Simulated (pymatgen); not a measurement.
# Neutron powder lines of TaTe₄

TaTe₄ is tetragonal, space group P4/mcc (No. 124). The neutron powder pattern was calculated from the crystal structure from 0° to 70° for neutrons of 1.909 Å (kinematic theory, the nuclei alone scatter, the atoms at rest). Lines under 0.5 % of the strongest are left out. Each line is drawn as a peak 0.28° wide.

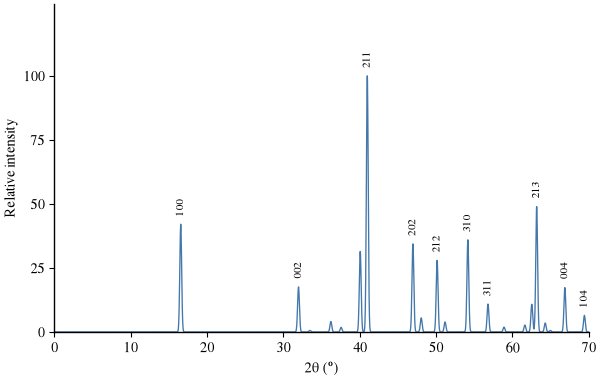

## Questions

1. What d belongs to the highest line, at 2θ = 40.99°?
2. Where would the line at 50.13° stand with neutrons of 2.4 Å?
3. (100) stands at 16.55° and (002) at 31.98°. What are a and c of this tetragonal cell?

## Answers

1. d = λ / (2 sin θ) = 1.9090 / (2 × sin 20.495°) = 2.726 Å; the planes are (211).
2. The spacing stays at 2.253 Å, so sin θ = 2.4 / (2 × 2.253) = 0.5326 and 2θ = 64.4°.
3. (100) gives a = d√(h² + k²) = 6.631 × 1.000 = 6.63 Å; (002) gives c = 2d = 2 × 3.465 = 6.93 Å.

Cost of the run (pymatgen, neutron powder pattern, TaTe4): 8.8 s of wall time on 1 thread of AMD EPYC 7R43 (Zen 3), shared host.
